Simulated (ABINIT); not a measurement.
# Beyond one shot: LiTaO3 (R3c), part 3 of 3

Wanted: G0W0 and self-consistent gaps of LiTaO3 (R3c), with the cost of the cycles.

ABINIT 10.8.3; LDA and many-body steps on it, plane waves. Known limits of the many-body steps: not at the basis limit; no spin-orbit coupling; coarse k mesh.

So far. Step 10 (evGW, cycle 1): Against G0W0 in ABINIT (2×2×2 mesh, 104 bands, screening to 106.1 eV, Godby-Needs plasmon pole), the gap moves by +0.739 eV. Step 13 (evGW, cycle 2): Against the cycle before, the gap moves by +0.068 eV.

### Step 15. Screening, 2×2×2 mesh, 104 bands, screening to 106.1 eV

This step: RPA screening on LDA from quasiparticle energies, plane waves, norm-conserving pseudopotentials.

File run.abi:

```
acell 3*1.0 Angstrom
rprim 
  2.576999999999 1.487831643701 4.594333333300
  -2.576999999999 1.487831643701 4.594333333300
  -0.000000000000 -2.975663287402 4.594333333300
ntypat 3
znucl 3 73 8
natom 10
typat 1 1 2 2 3 3 3 3 3 3
xred 
  0.280800000000 0.280800000000 0.280800000000
  0.780800000000 0.780800000000 0.780800000000
  0.000900000000 0.000900000000 0.000900000000
  0.500900000000 0.500900000000 0.500900000000
  0.119270000000 0.363700000000 0.726430000000
  0.726430000000 0.119270000000 0.363700000000
  0.363700000000 0.726430000000 0.119270000000
  0.226430000000 0.863700000000 0.619270000000
  0.863700000000 0.619270000000 0.226430000000
  0.619270000000 0.226430000000 0.863700000000
pp_dirpath "pseudos"
pseudos "Li.upf, Ta.upf, O.upf"
ecut 36
ngkpt 2 2 2
nshiftk 1
shiftk 0 0 0
kptopt 1
chksymbreak 0
istwfk *1
occopt 1
irdwfk 1
optdriver 3
nband 104
ecuteps 3.9
inclvkb 2
awtr 1
symchi 1
irdqps 1
gwcalctyp 10
nqptdm 3
qptdm 
  0.5000000000 0.0000000000 0.0000000000
  0.5000000000 0.5000000000 0.0000000000
  0.5000000000 0.5000000000 0.5000000000
indata_prefix "in"
outdata_prefix "out"
tmpdata_prefix "tmp"
```

File mrgscr.stdin:

```
2
merged
q0_SCR
out_SCR
1
```

Run with:

```bash
OMP_NUM_THREADS=1 mpirun -n 4 abinit run.abi > log; mrgscr < mrgscr.stdin
```

Numbers of over 12 decimals in the logs are rounded to 6 here.

Output:

```text
.Version 10.8.3 of ABINIT. v10.8.2 released Aug 2026.

 Symmetries : space group R3 c (#161); Bravais hR (rhombohedral)
[... echo of the input left out ...]
== DATASET  1 ==================================================================
-   mpi_nproc: 4, omp_nthreads: 1 (-1 if OMP is not activated)

--- !DatasetInfo
iteration_state: {dtset: 1, }
dimensions: {natom: 10, nkpt: 4, mband: 104, nsppol: 1, nspinor: 1, nspden: 1, mpw: 7372, }
cutoff_energies: {ecut:  36.0, pawecutdg:  -1.0, }
[...]
q-point number  1        q = ( 0.500000, 0.000000, 0.000000) [r.l.u.]
--------------------------------------------------------------------------------
[... chi0 elements left out ...]
  Average fulfillment of the sum rule on Im[epsilon] for q-point    2 :     58.40  [%]

--------------------------------------------------------------------------------
  q-point number  2        q = ( 0.500000, 0.500000, 0.000000) [r.l.u.]
--------------------------------------------------------------------------------
[... chi0 elements left out ...]
  Average fulfillment of the sum rule on Im[epsilon] for q-point    3 :     56.72  [%]

 [... 1 further q-points ...]
```

Elapsed: 13 s, on 4 MPI ranks of Arm Neoverse V1, shared host; peak memory 1.2 GiB.

Numbers from this step:

- plasma frequency: 29.78 eV
- plane waves in the screening matrix: 277

This screening reads the quasiparticle levels of the cycle before.

### Step 16. evGW, cycle 3

This step: evGW on LDA, plane waves, norm-conserving pseudopotentials.

Changes to run.abi since step 15:

```diff
@@ -31,12 +31,10 @@
 irdwfk 1
-optdriver 3
+optdriver 4
 nband 104
-ecuteps 3.9
-inclvkb 2
-awtr 1
-symchi 1
-irdqps 1
 gwcalctyp 10
-nqptdm 3
-qptdm 
+ecutsigx 36
+symsigma 1
+nkptgw 4
+kptgw 
+  0.0000000000 0.0000000000 0.0000000000
   0.5000000000 0.0000000000 0.0000000000
@@ -44,2 +42,11 @@
   0.5000000000 0.5000000000 0.5000000000
+bdgw 
+  17 46
+  17 46
+  17 46
+  17 46
+ecuteps 3.9
+irdscr 1
+ppmodel 1
+irdqps 1
 indata_prefix "in"
```

Run with:

```bash
OMP_NUM_THREADS=1 mpirun -n 4 abinit run.abi > log
```

Output:

```text
.Version 10.8.3 of ABINIT. v10.8.2 released Aug 2026.

 Symmetries : space group R3 c (#161); Bravais hR (rhombohedral)
[... echo of the input left out ...]
== DATASET  1 ==================================================================
-   mpi_nproc: 4, omp_nthreads: 1 (-1 if OMP is not activated)

--- !DatasetInfo
iteration_state: {dtset: 1, }
dimensions: {natom: 10, nkpt: 4, mband: 104, nsppol: 1, nspinor: 1, nspden: 1, mpw: 7372, }
cutoff_energies: {ecut:  36.0, pawecutdg:  -1.0, }
[...]
.  kptgw no:  2; Maximum DeltaE = (  -0.004   0.000) for band index: 29
.  kptgw no:  3; Maximum DeltaE = (   0.002  -0.014) for band index:  9
.  kptgw no:  4; Maximum DeltaE = (  -0.004  -0.000) for band index:  1

== END DATASET(S) ==============================================================
================================================================================

 -outvars: echo values of variables after computation  --------
           etotal      0.0000000000E+00
            nband         104
             nkpt           4
          spgroup         161
 [... the other variables as echoed above ...]

 Calculation completed.
```

Run time: 86 s. Hardware: 4 MPI ranks; peak memory 2.7 GiB; 5.7 min of CPU time.

Numbers from this step:

* quasiparticle gap on the mesh: 6.703 eV
* gap of the density functional on the mesh: 3.817 eV
* k of the valence top: 0, 0, 0
* k of the conduction bottom: 0, 0, 0
* least direct quasiparticle gap on the computed points: 6.703 eV

Against the cycle before, the gap moves by +0.007 eV.

### Step 17. Side by side

Times are wall times on 4 MPI ranks of Arm Neoverse V1, shared host, good to a factor of about two. A run's time includes the screening step that it read.

```
           run   mesh  bands  screening cutoff (eV)  DFT gap (eV)  gap on the mesh (eV)  direct (eV)  ε∞ used     time
          G0W0  2×2×2    104                  106.1         3.817                 5.889        5.889     5.26     47 s
evGW0, cycle 1  2×2×2    104                  106.1         3.817                 6.289        6.289     5.26  2.2 min
evGW0, cycle 2  2×2×2    104                  106.1         3.817                 6.151        6.151     5.26  2.2 min
evGW0, cycle 3  2×2×2    104                  106.1         3.817                 6.155        6.155     5.26  2.2 min
 evGW, cycle 1  2×2×2    104                  106.1         3.817                 6.628        6.628     4.24  2.3 min
 evGW, cycle 2  2×2×2    104                  106.1         3.817                 6.696        6.696     4.10  2.2 min
 evGW, cycle 3  2×2×2    104                  106.1         3.817                 6.703        6.703     4.08  2.1 min
```

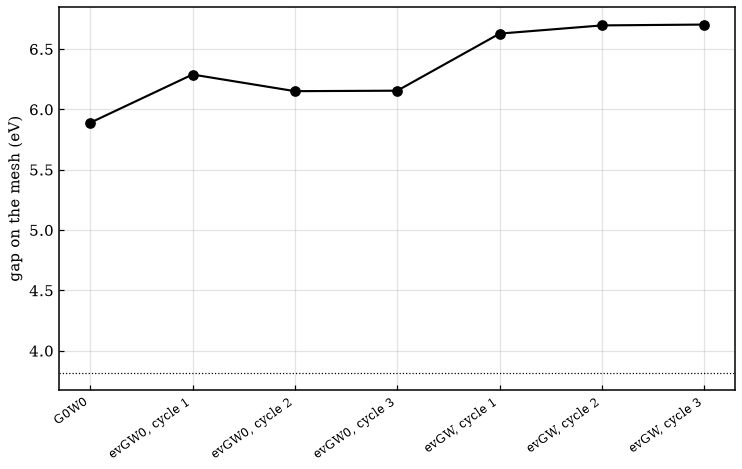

The gap through the cycles; the dotted line is the starting gap.

### Step 18. What came out

| Property | Result |
| --- | --- |
| G0W0 | 5.889 eV |
| evGW0, cycle 1 | 6.289 eV |
| evGW0, cycle 2 | 6.151 eV |
| evGW0, cycle 3 | 6.155 eV |
| evGW, cycle 1 | 6.628 eV |
| evGW, cycle 2 | 6.696 eV |
| evGW, cycle 3 | 6.703 eV |
| known limits | not at the basis limit; no spin-orbit coupling; coarse k mesh |

In words: Only the bands that the input lists are updated; the others, empty or deep, keep the functional's energies or take a rigid shift. The evGW loop starts from the last levels of evGW0, so its cycles and time come on top of those. evGW0 ends at 6.16 eV, +0.27 eV from G0W0, after 3 cycles that took 4.4 min beside the first screening; the last moved the gap by 0.004 eV. evGW ends at 6.70 eV, +0.81 eV from G0W0, after 3 cycles that took 6.7 min beside the first screening; the last moved the gap by 0.007 eV. The first cycle of evGW0 takes the full correction, without the factor Z, so it overshoots the one-shot value. Bands and cutoff are finite, so the gap is not at the basis limit. The miss can reach some tenths of an eV and take either sign; the mesh is an error of its own. The 2×2×2 mesh is coarse for this cell, which bears on the long-range parts of exchange and screening. In the updated screening the q = 0 part is built from Kohn-Sham bands under a rigid shift, the other q from the quasiparticle levels. The many-body steps are scalar-relativistic: spin-orbit coupling is not in them.

[Paths, hosts, dates, memory and timing lines, banners, echoed tables and standing remarks are left out of the program output.]

[Logs are printed without paths, hosts, clocks, repeated set-up lines and the standing remarks that a program may print on its own settings, such as how far it seeks lower states.]

[Runs of the session that timed out or met a known fault of the program may be left out.]

[Hosts, paths, dates, database ids (printed as entryN), source tags and the programs' standing remarks are cut or masked in the printed files.]

[G0W0 gaps are taken among the corrected bands and points alone; a level outside them can change the order at an edge.]

[Where the unnamed code stands beside ABINIT at settings called matched, ABINIT's density can come from a denser mesh and the files from another edition; pairs whose starting gaps differed by over 0.03 eV were left out, so agreement reads better than it is.]
